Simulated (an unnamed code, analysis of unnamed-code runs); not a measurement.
# Can an added hole hop between O atoms in Li5SbO5 (C2/m)?, part 3 of 3

Question: does an added hole stay on the O atom where it is started in Li5SbO5 (C2/m), and if so, how high is the barrier for a hop to another O site nearby? Model: a cell of 88 host atoms.

unnamed code; plane-wave PAW DFT, PBEsol+U; relaxation of all atoms of a supercell at fixed charge in a uniform background; PAW set soft_1.

So far. Step 3 (The hole on the first site): The largest changes of the moments are 0.78 μB on O73, 0.01 μB on O63 and 0.01 μB on O41. The largest part sits on the chosen site. Step 4 (The hole on the second site): The largest changes of the moments are 0.81 μB on O76, 0.01 μB on O52 and 0.01 μB on O30. The largest part sits on the chosen site.

### Step 5. Points on the line between the two structures

Level of this step: plane-wave PAW DFT, PBEsol+U; single point of a supercell at fixed charge in a uniform background; PAW set soft_1 (unnamed code).

All atoms move on the straight line between the two relaxed structures, 3.02 amu^1/2 Å long in mass-weighted terms. Each point starts from the state of the point before, once from either end, so that both localised states can be followed; the midpoint is also started with the carrier shared.

A.x0500/input.yaml

```yaml
crystal:
  lattice:
    - [9.66988328, -4.02806363, -0.00432597]
    - [9.66988328, 4.02806363, -0.00432597]
    - [-3.76088985, 0.0, 10.97124314]
  atoms:
    - { symbol: Li, position: [0.140326, 0.141107, 0.32747] }
    - { symbol: Li, position: [-0.000883, -0.000168, 0.250669] }
[... 44 atom lines left out ...]
    - { symbol: Li, position: [0.859743, 0.333939, 0.434011] }
[... 5 atom lines left out ...]
    - { symbol: O, position: [0.922731, 0.418614, 0.344401] }
[... 13 atom lines left out ...]
    - { symbol: Li, position: [0.646259, 0.647078, 0.330932] }
    - { symbol: Li, position: [0.493862, 0.494781, 0.249349] }
[... 4 atom lines left out ...]
    - { symbol: O, position: [0.572452, 0.573205, 0.411961], spin: 1.0 }
[... 2 atom lines left out ...]
    - { symbol: O, position: [0.579541, 0.580534, 0.158778] }
[... 11 atom lines left out ...]
    - { symbol: O, position: [0.928562, 0.929321, 0.58565] }
total_charge: 1
basis:
  ecutwfc: 420
  xc_grid: 2
hamiltonian:
  xc: pbesol
  hubbard:
    sites: [{ species: O, l: p, u_eff: 7.0 }]
    projectors: ortho-atomic
  pseudopotentials: { kind: paw, paw: { folder: soft_1 }, xc_functional: pbe }
kpoints:
  mp_grid: { grid: [1, 1, 1] }
magnetization:
  spin_polarized: true
  initial_magnetization: 1
  spin_locking: { lock_magnetization: hard }
scf:
  occupations: { method: fermi_dirac, width: 0.01 }
  max_iter: 120
  lower_state_search: "off"
output:
  forces: true
  eigenvalues: true
  eigenstates: { localisation: true }
  write_density: true
  write_potential: true
  volumetric_format: npy
checkpoint:
  read: "../A.x0375.run"
  write: "../A.x0500.run"
  compress: false
  write_wavefunctions: true
  write_every: 100000
```

Run with:

```sh
$ dft run input.yaml --threads 8 --pin off --max-ram 18841MiB --backend cpu --events-out ev --progress --plain --runs-dir out
```

Numbers of over 12 decimals in the logs are rounded to 6 here.

Output:

```text
[...]
Warning: checkpoint.read: the run can stay near the saved state's solution: 88 site(s) moved relative to the saved geometry (max |Δs| = 4.506e-3 fractional); [...]
[...]
Crystal: 88 atoms, lattice volume = 854.549 Å³
Basis set: ecut = 420 eV, 16727 PW (Γ), exchange–correlation on 144×144×160 points (8 copies of the dense FFT grid, shifted against one another)
Bands: 328, of which v1, the nominal top of the filled ones, is band 240 counted from 1 (239 counted from 0)
Symmetry: 1 space group operations
[...]
k-points: 1
[...]
Starting moments: Σ|m| = 1 μB on 1 of 88 sites; this step starts from the density that it was given
[...]
SCF iter   8: F=-81808.894671 eV  HF=-81808.894671 eV  |F-HF|=9.66e-9  |Δ(HF+E_count)|=   2.56e-7  Δρ=1.20e-6 (↑1.20e-6 ↓1.18e-6)  dr2=4.29e-8  dr2_m=1.48e-10  M=1.000 μB ∫|m|=1.089 μB  ethr=2.09e-11  ⟨swp⟩=24.0  Hψ=6036  notcnv=0
SCF 1 converged in 8 iterations: F = -81808.894671 eV  dr2 = 4.29e-8
[...]
SCF converged after 8 iterations
Stability checked in part: among states of this total moment the steps that led to this state did not find it unstable. No probe was made; neither looks for a lower state of another moment (fixed_total_moment; see scf.lower_state_search)
Magnetization: 1.0000 μB (240.0000 up, 239.0000 down)
Absolute magnetization: 1.0882 μB (∫|ρ↑−ρ↓|, with the PAW one-centre terms)
[...]
Per-site moments (μB) at R_I (Å): [(-7.840979844884237e-6, 0.791813), (1.7605048910855738e-6, 0.802118), (-1.3215845618299236e-5, 0.820653), [... 85 left out ...]
Free energy (F): -81808.894671 eV
[...]
Internal energy: -81808.894671 eV  (E = F + TS)
E sigma→0 (E₀):  -81808.894671 eV
Fermi energy:    4.244783 (↑ 5.679470, ↓ 4.244124) eV
[...]
--- Forces (eV/Å), atoms counted from 1 ---
  atom   1  Li     0.03668272     0.00004783    -0.18387167
  atom   2  Li     0.06563846    -0.00000222    -0.22904311
  [... 22 atoms left out ...]
  atom  25  Li     0.24539852     0.74600918    -0.02281498
  [... 1 atom left out ...]
  atom  27  Li    -0.22252591    -0.59414307    -0.22812220
  [... 3 atoms left out ...]
  atom  31  O     -0.13616583     0.00333472     0.55422646
  [... 15 atoms left out ...]
  atom  47  Li     0.24551079    -0.74594278    -0.02268373
  [... 1 atom left out ...]
  atom  49  Li    -0.22198623     0.59298180    -0.22710648
  [... 3 atoms left out ...]
  atom  53  O     -0.13636700    -0.00336314     0.55386160
  [... 13 atoms left out ...]
  atom  67  Li     0.40800387     0.00015209    -0.98106530
  atom  68  Li     0.23512112     0.00016160    -1.00760012
  [... 4 atoms left out ...]
  atom  73  O      0.62116798     0.00007618    -0.18815002
  [... 2 atoms left out ...]
  atom  76  O     -0.69871766     0.00037533    -0.52947172
  [... 12 atoms left out ...]
  max |Σ_I F_I| component: 1.32e-4 eV/Å
--- Band table (eV) ---
[...]
Occupation matrices written to <dir>
```

It took 12 s on 8 threads of Arm Neoverse V2, shared host; peak memory 1.9 GiB; 92 s of CPU time.

From eigenstates.tsv, first k-point; energies on the run's zero. The participation number counts the atoms that a state is spread over, of 88; bands count from 0.

| spin | band | energy (eV) | occupation | participation | largest share on | share |
| --- | --- | --- | --- | --- | --- | --- |
| down | 233 | 2.916 | 1.00 | 13.3 | O74 | 0.12 |
| down | 234 | 2.929 | 1.00 | 10.5 | O52 | 0.16 |
| down | 235 | 2.951 | 1.00 | 21.4 | O10 | 0.12 |
| down | 236 | 3.261 | 1.00 | 3.2 | O76 | 0.55 |
| down | 237 | 3.361 | 1.00 | 3.7 | O76 | 0.50 |
| down | 238 | 3.533 | 1.00 | 3.0 | O76 | 0.56 |
| down | 239 | 4.955 | 0.00 | 1.7 | O73 | 0.76 |
| down | 240 | 7.896 | 0.00 | 15.8 | Sb83 | 0.17 |
| down | 241 | 8.607 | 0.00 | 21.9 | Sb39 | 0.12 |
| down | 242 | 9.050 | 0.00 | 22.8 | Sb28 | 0.11 |
| down | 243 | 9.300 | 0.00 | 19.0 | Sb6 | 0.13 |
| up | 234 | 2.916 | 1.00 | 13.3 | O74 | 0.12 |
| up | 235 | 2.929 | 1.00 | 10.5 | O52 | 0.16 |
| up | 236 | 2.948 | 1.00 | 21.3 | O10 | 0.12 |
| up | 237 | 3.253 | 1.00 | 3.2 | O76 | 0.55 |
| up | 238 | 3.358 | 1.00 | 3.7 | O76 | 0.50 |
| up | 239 | 3.514 | 1.00 | 3.0 | O76 | 0.55 |
| up | 240 | 7.845 | 0.00 | 14.9 | Sb83 | 0.18 |
| up | 241 | 8.596 | 0.00 | 21.8 | Sb39 | 0.12 |
| up | 242 | 9.047 | 0.00 | 22.7 | Sb28 | 0.11 |
| up | 243 | 9.299 | 0.00 | 19.0 | Sb6 | 0.13 |
| up | 244 | 9.988 | 0.00 | 24.4 | Li68 | 0.10 |

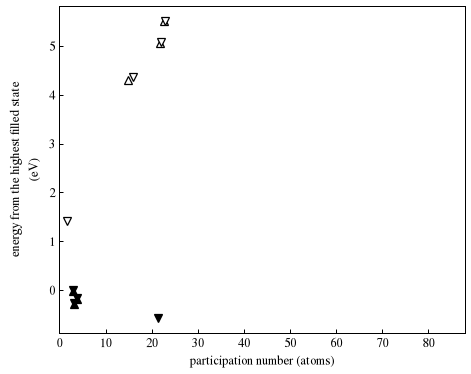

States next to the filling edge at the first k-point: energy against spread. Filled marks are occupied, open marks empty; triangles up and down are the spins.

Under PBEsol+U (7 eV) at the zone centre alone, the highest filled state is spin down, spread over 3 of 88 atoms, and the lowest empty one, 1.42 eV above it, is spin down, spread over 2 of 88 atoms.

The largest moments in the atoms' spheres: O73 0.76, O63 0.02, O41 0.02, O31 0.01, O53 0.01, O87 0.00 μB.

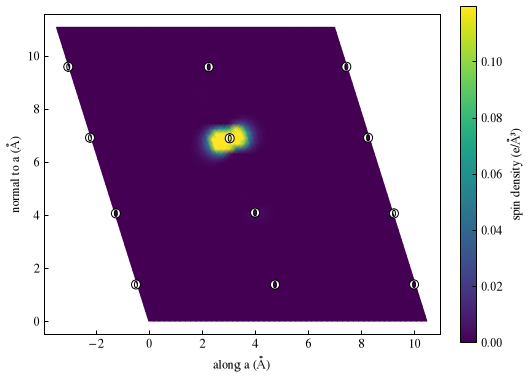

Spin density in the ac plane at fractional y = 0.576, through the centre, with atoms of O within 0.45 Å of it.

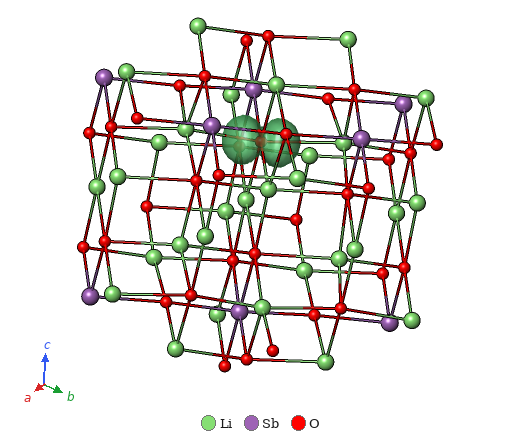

Surface of spin density = 0.1 e/Å³, which holds about 70 % of the integral of its size. Atoms within 5.5 Å of the centre are drawn.

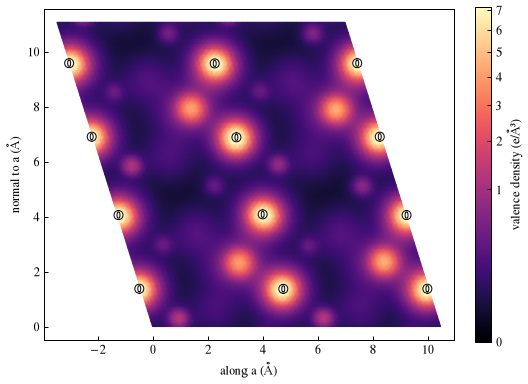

Valence density in the ac plane at fractional y = 0.576, through the centre, with atoms of O within 0.45 Å of it. It is the smooth field of the valence electrons, not physical close to the nuclei. The colour scale is stretched toward low values.

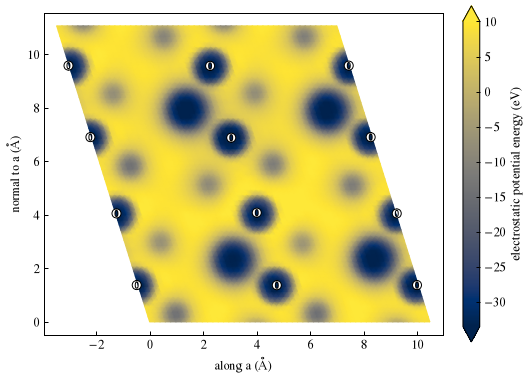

Electrostatic potential energy in the ac plane at fractional y = 0.576, through the centre, with atoms of O within 0.45 Å of it. With pseudopotentials it is smooth inside the atoms' cores, unlike the true potential.

Free energies from the first end:

```csv
started from,fraction,energy (eV),moment change on O73 (μB),on O76 (μB)
first site,0,0.000,0.78,0.00
first site,0.125,0.043,0.78,0.00
first site,0.25,0.173,0.78,0.00
first site,0.375,0.388,0.77,0.00
first site,0.5,0.686,0.76,0.00
first site,0.625,1.065,0.75,0.01
second site,0.875,-0.379,0.00,0.81
second site,0.75,-0.246,0.00,0.80
second site,0.625,-0.028,0.00,0.79
second site,0.5,0.275,0.00,0.78
second site,0.375,0.661,0.00,0.77
shared,0.5,0.275,0.00,0.78
second site,1,-0.424,0.00,0.81
```

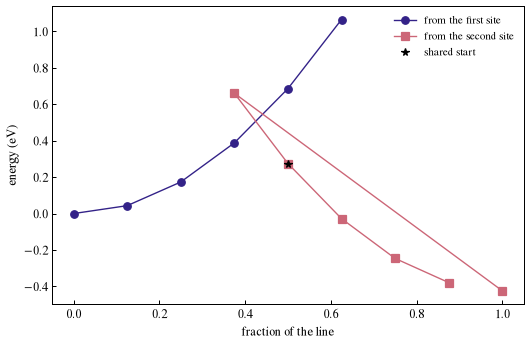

Energy along the line, for each start.

### Step 6. Results

```
barrier forward                               : 0.51 eV
barrier backward                              : 0.93 eV
distance of the two sites without the carrier : 3.04 Å
carrier at the midpoint                       : on one site
```

On this line the hole must cross about 0.51 eV to hop 3.04 Å; the second site lies 0.42 eV lower, and the way back costs 0.93 eV. The top lies between computed points: the barrier is read where straight lines through the two branches cross, near a fraction of 0.42. At the midpoint the lowest state found keeps the carrier on one site, so the two localised curves cross in a cusp. This suggests weak coupling and a hop slower than the barrier alone implies, though U itself penalises the shared state. The start with the carrier shared fell onto one site. With an assumed attempt frequency of 1e13 per second the rate at 300 K would be 3e+04 per second for this barrier, if every crossing succeeded. A straight line need not be the lowest path, so the true barrier at this U can be lower, or higher if the ends can still break their symmetry. A shorter hop, 2.73 Å to O9, was not computed. No run compares the localised hole with one spread in the band, so its binding is unknown and the barrier may exceed it. The program's search for lower electronic states was switched off in all runs, so that each state is followed; none is shown to be the lowest at its structure. No image-charge correction is applied; it nearly cancels along the line while the charge stays localised. What this leaves open: sampling at the zone centre alone can move energies of charged and open-shell states by tenths of an eV or more in cells of this size; the images are only 8.1 Å apart; gap and trapping depend on the U chosen (O p 7.0 eV); spin–orbit coupling, which can matter with heavy atoms, is left out.

[Logs are printed without paths, hosts, clocks, repeated set-up lines and the standing remarks that a program may print on its own settings, such as how far it seeks lower states.]

[Hosts, paths, dates, database ids (printed as entryN), source tags and the programs' standing remarks are cut or masked in the printed files.]
